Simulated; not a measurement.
**Single-point calculation of Ga₂O₃**

- system: Ga₂O₃ (C2/m, 10 atoms in the cell)
- method: DFT r2SCAN, scalar-relativistic, plane waves, PAW, no spin polarisation

The structure derives from a Materials Project entry. It belongs to a series of runs on one base structure; here: band edges sought over the zone.

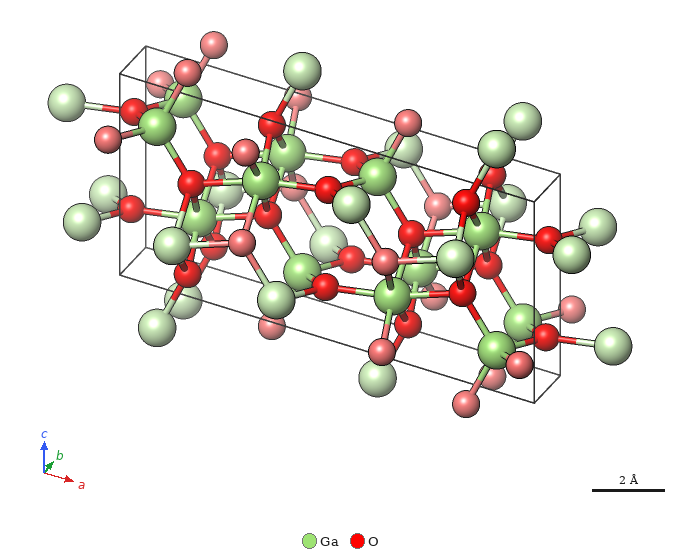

Fig. 1: The structure as given in the input (ball-and-stick view of the cell 2 times as large as that of the calculation, set on its symmetry axes, seen slightly off an axis; neighbours outside the cell are drawn fainter). Near neighbours in the crystal (not all of them lie inside the picture): Ga has 6 O at 1.94 to 2.08 Å; Ga has 4 O at 1.83 to 1.87 Å; O has 3 Ga at 1.83 to 1.94 Å; O has 4 Ga at 1.87 to 2.08 Å.

## Input
```yaml
crystal:
  lattice:
    - [6.1269871015, -1.5194411327, -0.0026636251]
    - [6.1269871015, 1.5194411327, -0.0026636251]
    - [-1.3835952785, 0.0, 5.6416966612]
  atoms:
    - { symbol: Ga, position: [0.3413018855, 0.3413018855, 0.6854394845] }
    - { symbol: Ga, position: [0.6586981145, 0.6586981145, 0.3145605155] }
    - { symbol: Ga, position: [0.9094235342, 0.9094235342, 0.2050902151] }
    - { symbol: Ga, position: [0.0905764658, 0.0905764658, 0.7949097849] }
    - { symbol: O, position: [0.503741799, 0.503741799, 0.7438394683] }
    - { symbol: O, position: [0.496258201, 0.496258201, 0.2561605317] }
    - { symbol: O, position: [0.826677618, 0.826677618, 0.4365156228] }
    - { symbol: O, position: [0.173322382, 0.173322382, 0.5634843772] }
    - { symbol: O, position: [0.1642646253, 0.1642646253, 0.1092086697] }
    - { symbol: O, position: [0.8357353747, 0.8357353747, 0.8907913303] }
basis:
  ecutwfc: 500
  xc_grid: 3
kpoints:
  mp_grid: { grid: [8, 8, 4] }
  band_path: { path: [VBM, CBM], npoints: 2 }
hamiltonian:
  xc: r2scan
scf:
  occupations: { method: gaussian, width: 0.01 }
output:
  forces: true
  stress: true
  eigenvalues: true
```

Machine: 8 threads of Intel Xeon @ 2.50GHz (Skylake/Cascade Lake), 189 GiB of memory available, shared host.

Run as:
```bash
dft run input.yaml --threads 8 --pin off --max-ram 20480MiB --backend cpu --events-out ev --progress --plain --runs-dir out
```

## The program's output
```
basis.fft_grid_basis auto: the FFT boxes are laid along the combinations [[1, -1, 0], [0, 1, 0], [0, 0, 1]] of the cell's own vectors, 3.039, 6.313 and 5.809 Å long. The dense box has 24×48×45 points. Along the cell's own vectors, as sized, it would have 48×48×45, 2.00 times as many. Of the 4 symmetry operations that the crystal satisfies within crystal.symmetry.tolerance (time reversal apart; of a slab, those that keep its plane) the dense box along the cell's own vectors carries 4, and the one as laid loses 2 of those. basis.fft_grid_basis: typed keeps the cell's own vectors: state it where this run's energies or levels are differenced outside the engine with another run's, or held beside a run that keeps those vectors.
Engine: dft, x86_64-unknown-linux-gnu
Pseudopotentials: kind: paw
Pseudopotential: Ga, paw, valence charge 13, recommended cutoff 500 eV (meta_gga), Ga.paw
Pseudopotential: O, paw, valence charge 6, recommended cutoff 500 eV (meta_gga), O.paw
Functional definition: r2SCAN
  parameter k0 = 0.174
  parameter k1 = 0.065
  parameter a1 = 4.9479
  exchange = r2scan_x(k0 = k0, k1 = k1, a1 = a1)
  correlation = r2scan_c
Crystal: 10 atoms, lattice volume = 105.033 Å³
Basis set: ecut = 500 eV, 2667 PW (Γ), FFT grids on a1−a2, a2, a3, exchange–correlation on 72×144×135 points (27 copies of the dense FFT grid, shifted against one another)
Bands: 54, of which v1, the nominal top of the filled ones, is band 44 counted from 1 (43 counted from 0)
Symmetry: 4 space group operations
Space group: C2/m (ITA 12), of the structure as read, at distance tolerance 4.7e-5 Å
k-points: 78 of 256
Non-local potential: Ga, projectors of the file, l = 0: 2, l = 1: 2, l = 2: 3, l = 3: 1
Non-local potential: O, projectors of the file, l = 0: 2, l = 1: 2, l = 2: 1
PAW form: soft (Blöchl's): semilocal exchange-correlation on the pseudo side does not see the compensation charge
PAW frozen core: Ga, regenerated for the run's functional (the file was generated under x = pbe(κ = 0.804, μ = 0.2195149727645171), c = pbe(β = 0.06672455060314922))
PAW frozen core: O, regenerated for the run's functional (the file was generated under x = pbe(κ = 0.804, μ = 0.2195149727645171), c = pbe(β = 0.06672455060314922))
PAW one-centre angular grid: Ga, 590 points (default); XC on 160 Gauss nodes
PAW one-centre angular grid: O, 302 points (default); XC on 160 Gauss nodes
Initial density: superposition of atomic densities (neutral atoms: chi_scale 0, normalization atom), corrected by the library's trained network
Initial wavefunctions: pseudopotential atomic-orbital guess
Functional: x = r2scan, c = r2scan; τ floored in thin density (d = 2e-4 eV/Å³)
SCF iter   1: F=—  HF=-18577.676673 eV  |F-HF|=—  |Δ(HF+E_count)|=         —  Δρ=1.36e-2  dr2=8.57e-2  dr2_τ=3.97e-1  ethr=1.77e-3  ⟨swp⟩=6.1  Hψ=15672  notcnv=0  defer=10
preconditioner: auto → Resta (q_TF=auto, 2.649 Å⁻¹)  ε∞=4.2  [insulator: Δε(μ)=3.045 eV  Ē_g=18.952 eV  σ=0.010 eV  W_gap=1.00  n_scr=34 (ndim 8)  ℏωp=34.0 eV  f_vac=0.015  D(μ)=0.00/eV (n_scr^D=0)  ε∞_Penn≈4.2]
SCF iter   2: F=—  HF=-18577.842999 eV  |F-HF|=—  |Δ(HF+E_count)|=   1.66e-1  Δρ=6.70e-3  dr2=2.58e-2  dr2_τ=9.97e-4  ethr=9.74e-5  ⟨swp⟩=3.0  Hψ=9288  notcnv=0  defer=298
SCF iter   3: F=—  HF=-18577.842629 eV  |F-HF|=—  |Δ(HF+E_count)|=   3.70e-4  Δρ=3.47e-3  dr2=4.29e-3  dr2_τ=4.98e-4  ethr=2.93e-5  ⟨swp⟩=3.0  Hψ=7626  notcnv=0  defer=298
SCF iter   4: F=—  HF=-18577.842197 eV  |F-HF|=—  |Δ(HF+E_count)|=   4.32e-4  Δρ=5.04e-4  dr2=1.83e-4  dr2_τ=5.77e-5  ethr=4.87e-6  ⟨swp⟩=2.0  Hψ=7360  notcnv=0  defer=298
SCF iter   5: F=—  HF=-18577.842258 eV  |F-HF|=—  |Δ(HF+E_count)|=   6.06e-5  Δρ=1.55e-4  dr2=1.32e-5  dr2_τ=1.84e-6  ethr=2.08e-7  ⟨swp⟩=2.1  Hψ=5860  notcnv=0  defer=298
SCF iter   6: F=—  HF=-18577.842273 eV  |F-HF|=—  |Δ(HF+E_count)|=   1.55e-5  Δρ=5.14e-5  dr2=2.15e-6  dr2_τ=2.88e-7  ethr=1.51e-8  ⟨swp⟩=2.0  Hψ=7346  notcnv=0  defer=298
SCF iter   7: F=—  HF=-18577.842272 eV  |F-HF|=—  |Δ(HF+E_count)|=   6.27e-7  Δρ=1.31e-5  dr2=1.61e-7  dr2_τ=1.13e-8  ethr=2.44e-9  ⟨swp⟩=2.0  Hψ=7280  notcnv=0  defer=298
SCF iter   8: F=-18577.842273 eV  HF=-18577.842273 eV  |F-HF|=1.56e-8  |Δ(HF+E_count)|=   1.15e-7  Δρ=5.00e-6  dr2=2.64e-8  dr2_τ=1.63e-9  ethr=1.14e-10  ⟨swp⟩=10.1  Hψ=18224  notcnv=0
SCF 1 converged in 8 iterations: F = -18577.842273 eV  dr2 = 2.64e-8
  greatest PAW one-centre occupation: 0.997 electrons in one spin orbital (limit 2), on the Ga atom at site 1 (counted from 0), in its partial waves of l = 2
```

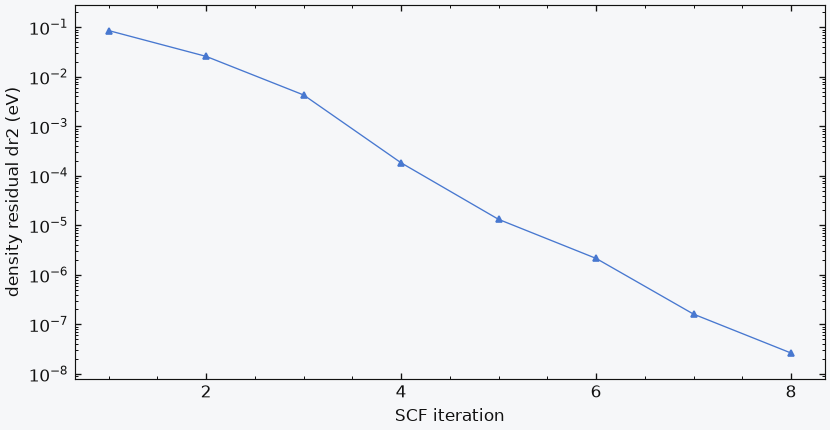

Fig. 2: Convergence of the self-consistent field: density residual dr2 against the SCF iteration. The residual falls at every step.

```
NSCF: frozen V_eff on 68 k-points
NSCF: frozen V_eff on 68 k-points
NSCF: frozen V_eff on 68 k-points
NSCF: frozen V_eff on 68 k-points
NSCF: frozen V_eff on 68 k-points
NSCF: frozen V_eff on 40 k-points
NSCF: frozen V_eff on 7 k-points
NSCF: frozen V_eff on 20 k-points
NSCF: frozen V_eff on 7 k-points
NSCF: frozen V_eff on 12 k-points
NSCF: frozen V_eff on 11 k-points
NSCF: frozen V_eff on 14 k-points
NSCF: frozen V_eff on 4 k-points
NSCF: frozen V_eff on 3 k-points
SCF converged after 8 iterations
Free energy (F): -18577.842273 eV
Harris-Foulkes:  -18577.842273 eV  (|F-HF|=1.56e-8)
Internal energy: -18577.842273 eV  (E = F + TS)
E sigma→0 (E₀):  -18577.842273 eV
Fermi energy:    9.205656 eV
--- Per-component energies (eV) ---
  E_band       = -158.411969
  E_kinetic    = 1524.540863
  E_local      = -9128.488509  (includes V_loc(G=0)·N_el)
  E_nonlocal   = 2029.602909
  E_hartree    = 4109.816391
  E_xc         = -683.891332
  E_vxc        = -863.121652  (∫ρ·V_xc dr)
  E_paw        = -9017.163874  (= ΣΔE_a)
  E_vpaw       = -1992.309042  (= ΣTr[D̂ρ^β])
  E_aug_tail   = 0.005969  (compensation charges beyond the density's cutoff)
  E_vtau       = 51.718571  (kinetic-family band-sum trace: ∫τ·v_τ [+ j·A + Jᵃ·Aᵃ] dr)
  E_ewald      = -7409.460765
  E_core_change = -2.803925  (= ΣΔE_core)
  E_smearing   = -0.000000  (= −TS)
  E_closure    = 0.000000  (closes the sum)
  Σ components = -18577.842273   (vs F -18577.842273, Δ=0.00e0)
--- Forces (eV/Å), atoms counted from 1 ---
  atom   1  Ga    -0.00337736    -0.00000000     0.00279105
  atom   2  Ga     0.00337736     0.00000000    -0.00279105
  atom   3  Ga     0.00135898    -0.00000000     0.00443609
  atom   4  Ga    -0.00135898     0.00000000    -0.00443609
  atom   5  O      0.00221858    -0.00000000    -0.00035892
  atom   6  O     -0.00221858     0.00000000     0.00035892
  atom   7  O      0.00038183    -0.00000000    -0.00202200
  atom   8  O     -0.00038183     0.00000000     0.00202200
  atom   9  O     -0.00038663    -0.00000000     0.00427281
  atom  10  O      0.00038663     0.00000000    -0.00427281
  max |Σ_I F_I| component: 8.67e-19 eV/Å
--- Stress (GPa, compression-positive) ---
        0.011402       0.000000       0.005821
        0.000000       0.014318      -0.000000
        0.005827      -0.000000       0.000532
  P = ⅓ Tr σ = 0.0088 GPa (0.088 kbar)
--- Band table (eV; the first three rows and the last of 78) ---
  k-point 0: bands = ["-12.1248", "-10.9865", "-10.9712", "-10.8454", "-10.3995", "-10.3790", "-5.5371", "-5.4823", "-5.4773", "-5.4179", "-5.3355", "-5.3184", "-5.3141", "-5.2858", "-5.2370", "-5.1078", "-5.0777", "-5.0755", "-5.0717", "-5.0695", "-5.0454", "-5.0372", "-4.9913", "-4.8983", "-4.7691", "-4.7219", "0.7122", "1.7911", "2.9504", "3.5000", "4.1577", "5.0536", "5.1270", "5.4876", "5.7124", "5.8442", "6.0666", "6.0963", "6.7752", "7.0207", "7.0222", "7.2120", "7.4162", "7.6683", "10.7217", "14.0996", "15.1474", "15.2415", "16.2677", "17.2391", "17.9351", "17.9937", "19.7928", "21.0341"]
  k-point 1: bands = ["-12.0208", "-11.1816", "-10.9740", "-10.7663", "-10.4599", "-10.3361", "-5.5190", "-5.4851", "-5.4793", "-5.4144", "-5.4008", "-5.3209", "-5.3191", "-5.2950", "-5.2357", "-5.1106", "-5.1068", "-5.0966", "-5.0934", "-5.0591", "-5.0427", "-5.0115", "-4.9890", "-4.8667", "-4.8597", "-4.5488", "0.9872", "2.0580", "2.6489", "3.5440", "4.2996", "5.0560", "5.2994", "5.3613", "5.6852", "5.7020", "5.8657", "6.1234", "6.5016", "6.8206", "7.0422", "7.1502", "7.2215", "7.4332", "11.6285", "14.2633", "14.9641", "15.3752", "16.0889", "17.0110", "17.8665", "18.3681", "20.2779", "20.9790"]
  k-point 2: bands = ["-11.8591", "-11.4020", "-10.9818", "-10.7063", "-10.4825", "-10.3390", "-5.4866", "-5.4828", "-5.4820", "-5.4714", "-5.3908", "-5.3835", "-5.3048", "-5.2720", "-5.2421", "-5.1198", "-5.1161", "-5.1149", "-5.0881", "-5.0871", "-5.0409", "-4.9875", "-4.9776", "-4.9071", "-4.8327", "-4.4518", "1.6126", "1.8273", "2.6520", "3.4222", "4.5109", "5.0121", "5.1630", "5.4623", "5.6676", "5.6911", "5.7867", "6.1579", "6.1889", "6.2789", "7.0386", "7.0587", "7.2200", "7.3882", "13.1117", "13.2371", "15.1876", "15.7041", "16.2183", "16.2344", "18.4291", "18.4814", "20.2877", "20.3532"]
  k-point 77: bands = ["-11.7288", "-11.3253", "-11.1565", "-10.8030", "-10.5383", "-10.2616", "-5.5236", "-5.4927", "-5.4911", "-5.4829", "-5.4179", "-5.4167", "-5.2974", "-5.2829", "-5.2671", "-5.2257", "-5.1159", "-5.1144", "-5.1058", "-5.1034", "-5.0387", "-5.0185", "-4.9853", "-4.9450", "-4.4793", "-4.3147", "2.0020", "2.3092", "2.5034", "3.0616", "4.0829", "4.5146", "4.7575", "5.0183", "5.3069", "5.5128", "5.9047", "6.4741", "6.8244", "6.9959", "7.0693", "7.0986", "7.0993", "7.6840", "13.5604", "13.6783", "14.6479", "15.0033", "15.4156", "16.0573", "18.3191", "18.7870", "20.3694", "20.7363"]
```

## Summary

- outcome: converged
- space group (tolerance 0.01 Å): C2/m (12)
- electrons treated: 88
- free energy: −18577.8423 eV
- Fermi energy: 9.206 eV
- gap on the k-point mesh: 3.03 eV
- gap on the band path: 3.02 eV
- pressure: 0.01 GPa
- largest force (length of the vector): 0.005 eV/Å
- wall time: 39 s (CPU time 4.6 min)
- peak memory: 1 GiB
